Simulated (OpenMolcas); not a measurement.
# Multiconfigurational calculation for Cr⁴⁺

- system: Cr⁴⁺, among 4 point charges of −1.5 e at 1.79 Å, tetrahedron (Td), whose field is part of the energies.
- method: state-averaged SS-CASPT2, IPEA shift 0.25, imaginary shift 0.1 hartree, closed shells 3s 3p correlated, active space 2 electrons in the shell 3d, basis ANO-RCC-VDZP, DKH2 scalar Hamiltonian, spin-orbit coupling by RASSI with atomic mean-field integrals (OpenMolcas)

Output (extracts):
```
--- CASPT2 ---
Orbital specifications:
      -----------------------

      Symmetry species                           1
                                                 a
      Frozen orbitals                            5
      Inactive orbitals                          4
      Active orbitals                            5
      Secondary orbitals                        20
      Deleted orbitals                           0
      Number of basis functions                 34
Type of calculation                        SS-CASPT2
      Fock operator                              state-specific
      IPEA shift                                 0.25
      Real shift                                 0.00
      Imaginary shift                            0.10
      The input orbitals will be transformed to quasi-canonical
Reference energy:       -1053.1053653087
      E2 (Non-variational):      -0.2267043705
      Shift correction:          -0.0000608424
      E2 (Variational):          -0.2267652129
      Total energy:           -1053.3321305216
      Residual norm:              0.0000000418
      Reference weight:           0.96542
      Contributions to the CASPT2 correlation energy
      Active & Virtual Only:         -0.0031224887
      One Inactive Excited:          -0.0764105082
      Two Inactive Excited:          -0.1471713736
Reference energy:       -1053.0976208009
      E2 (Non-variational):      -0.2283059415
      Shift correction:          -0.0000629845
      E2 (Variational):          -0.2283689260
      Total energy:           -1053.3259897269
      Residual norm:              0.0000001857
      Reference weight:           0.96482
      Contributions to the CASPT2 correlation energy
      Active & Virtual Only:         -0.0032975480
      One Inactive Excited:          -0.0772707303
      Two Inactive Excited:          -0.1477376632
::    CASPT2 Root  1     Total energy:  -1053.33213052
::    CASPT2 Root  2     Total energy:  -1053.32598973
::    CASPT2 Root  3     Total energy:  -1053.32711430
::    CASPT2 Root  4     Total energy:  -1053.32798329
::    CASPT2 Root  5     Total energy:  -1053.32113344
::    CASPT2 Root  6     Total energy:  -1053.31906450
::    CASPT2 Root  7     Total energy:  -1053.31904169
::    CASPT2 Root  8     Total energy:  -1053.25174924
::    CASPT2 Root  9     Total energy:  -1053.25174906
::    CASPT2 Root 10     Total energy:  -1053.25196011
--- CASPT2 ---
Orbital specifications:
      -----------------------

      Symmetry species                           1
                                                 a
      Frozen orbitals                            5
      Inactive orbitals                          4
      Active orbitals                            5
      Secondary orbitals                        20
      Deleted orbitals                           0
      Number of basis functions                 34
Type of calculation                        SS-CASPT2
      Fock operator                              state-specific
      IPEA shift                                 0.25
      Real shift                                 0.00
      Imaginary shift                            0.10
      The input orbitals will be transformed to quasi-canonical
Reference energy:       -1053.0278183640
      E2 (Non-variational):      -0.2416994358
      Shift correction:          -0.0000736785
      E2 (Variational):          -0.2417731142
      Total energy:           -1053.2695914783
      Residual norm:              0.0000001543
      Reference weight:           0.96141
      Contributions to the CASPT2 correlation energy
      Active & Virtual Only:         -0.0080906878
      One Inactive Excited:          -0.0776833548
      Two Inactive Excited:          -0.1559253931
Reference energy:       -1053.0278183640
      E2 (Non-variational):      -0.2416449887
      Shift correction:          -0.0000736332
      E2 (Variational):          -0.2417186219
      Total energy:           -1053.2695369859
      Residual norm:              0.0000001567
      Reference weight:           0.96143
      Contributions to the CASPT2 correlation energy
      Active & Virtual Only:         -0.0080907020
      One Inactive Excited:          -0.0776832042
      Two Inactive Excited:          -0.1558710825
::    CASPT2 Root  1     Total energy:  -1053.26959148
::    CASPT2 Root  2     Total energy:  -1053.26953699
::    CASPT2 Root  3     Total energy:  -1053.26448745
::    CASPT2 Root  4     Total energy:  -1053.26477855
::    CASPT2 Root  5     Total energy:  -1053.26483397
::    CASPT2 Root  6     Total energy:  -1053.22645704
::    CASPT2 Root  7     Total energy:  -1053.22266455
::    CASPT2 Root  8     Total energy:  -1053.22441126
::    CASPT2 Root  9     Total energy:  -1053.22335736
::    CASPT2 Root 10     Total energy:  -1053.22038606
::    CASPT2 Root 11     Total energy:  -1053.22039737
::    CASPT2 Root 12     Total energy:  -1053.21841041
::    CASPT2 Root 13     Total energy:  -1053.21830869
::    CASPT2 Root 14     Total energy:  -1053.21848321
::    CASPT2 Root 15     Total energy:  -1053.08389317
```

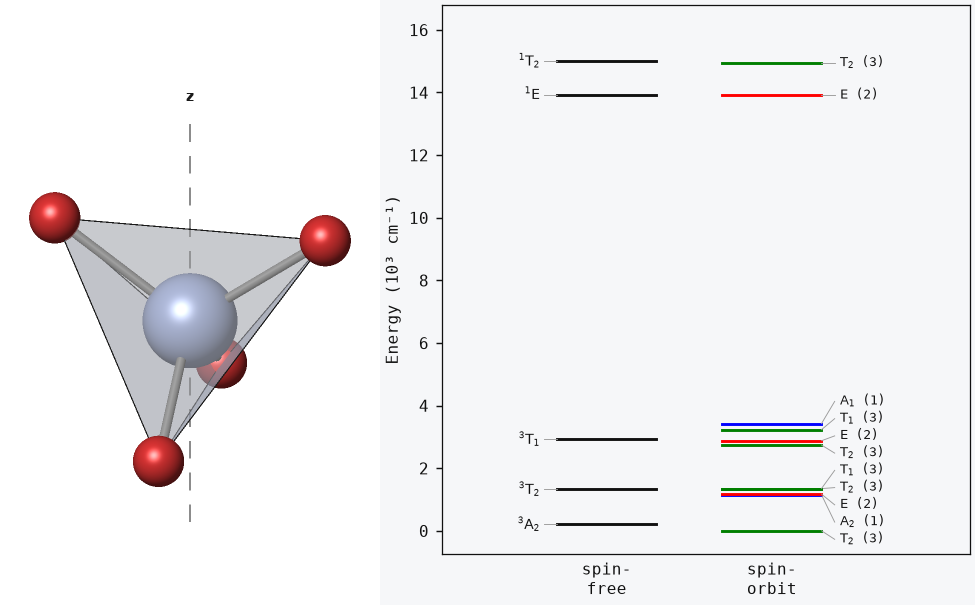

**Figure 1.** Cr⁴⁺ (3d²) among 4 point charges of −1.5 e at 1.79 Å, arranged as: tetrahedron (Td), with its levels. Labels give the representation in O, Td, D4 or D3 as the site allows (double group for half-integer spin) where it could be assigned and, in brackets, the degeneracy; spin-free states, where drawn, share the zero of the spin-orbit levels. The ground level is T₂, 3-fold degenerate, 100 % from states of spin multiplicity 3. The next level lies at 1,150 cm⁻¹ (A₂). The lowest spin-free state is ³A₂, from the free-ion F term; of the same spin there follow at 1,120 cm⁻¹ (³T₂) and 2,720 cm⁻¹ (³T₁) above it.

Input file:
```
&GATEWAY
Coord
1

Cr 0.0 0.0 0.0
Basis=ANO-RCC-VDZP
Group=NoSym
NoMove
AngMom=0.0 0.0 0.0
AMFI
XField
4 Angstrom 0
1.033457 1.033457 1.033457 -1.500000
1.033457 -1.033457 -1.033457 -1.500000
-1.033457 1.033457 -1.033457 -1.500000
-1.033457 -1.033457 1.033457 -1.500000
&SEWARD
&RASSCF
FileOrb=start.orb
Symmetry=1
Spin=3
nActEl=2 0 0
Inactive=9
Ras2=5
CIRoot=10 10 1
SDav=10
CIMx=300
Iter=120 100
PrWF=0.3
OrbListing=Nothing
MaxOrb=0
>>> COPY $Project.JobIph JOB001
&RASSCF
FileOrb=start.orb
Symmetry=1
Spin=1
nActEl=2 0 0
Inactive=9
Ras2=5
CIRoot=15 15 1
SDav=15
CIMx=300
Iter=120 100
PrWF=0.3
OrbListing=Nothing
MaxOrb=0
>>> COPY $Project.JobIph JOB002
&RASSI
NrOfJobIphs=2 10 15
1 2 3 4 5 6 7 8 9 10
1 2 3 4 5 6 7 8 9 10 11 12 13 14 15
IphNames
JOB001
JOB002
EJob
SpinOrbit
DIPRint=1.0
SOCoupling=1000.0
Subsets=2
Property=9
'ANGMOM' 1 'ANGMOM' 2 'ANGMOM' 3 'MLTPL  1' 1 'MLTPL  1' 2 'MLTPL  1' 3
'AMFI' 1 'AMFI' 2 'AMFI' 3
SOProperty=3
'ANGMOM' 1 'ANGMOM' 2 'ANGMOM' 3
>>> COPY JOB001 $Project.JobIph
&CASPT2
Multistate=10 1 2 3 4 5 6 7 8 9 10
NoMult
Frozen=5
IPEA=0.25
Imaginary=0.1
MaxIter=60
WThr=0.0 0.3 0.05
PrWF=0.5
NoMix
>>> COPY JOB002 $Project.JobIph
&CASPT2
Multistate=15 1 2 3 4 5 6 7 8 9 10 11 12 13 14 15
NoMult
Frozen=5
IPEA=0.25
Imaginary=0.1
MaxIter=60
WThr=0.0 0.3 0.05
PrWF=0.5
NoMix
```

The file start.orb holds starting orbitals from an earlier step. A driver script formed the levels outside the program, from RASSI's spin-orbit matrix and the CASPT2 energies (for multi-state variants, the effective Hamiltonian), averaged over the components of each term or state. The log and the time are those of the CASPT2 step.

Launched with:
```bash
OMP_NUM_THREADS=1 MOLCAS_MEM=1689 MOLCAS_PROJECT=a pymolcas a.inp > a.log  # once for each step of the input, in one work folder
```

Key numbers:

- outcome: converged; degenerate states are split by up to 459 cm⁻¹
- energy of the lowest spin-free term: −1053.33213 hartree
- energy of the lowest spin-orbit level: −1053.33306 hartree
- CASPT2 correlation energy: −0.2268 hartree
- largest spread among components of a term: 459.1 cm⁻¹
- lowest reference weight: 0.955
- hardware: 1 CPU thread, shared host
- wall time: 2.1 s

Notes:

The components of ³T1, which symmetry makes degenerate, are split by 459 cm⁻¹ in CASPT2, and those of 3 more by over 50 cm⁻¹. This is an artefact; the levels of such states rest on averages and are uncertain by about as much. To bear in mind: point charges lack covalency, field too small at true ligand charges.
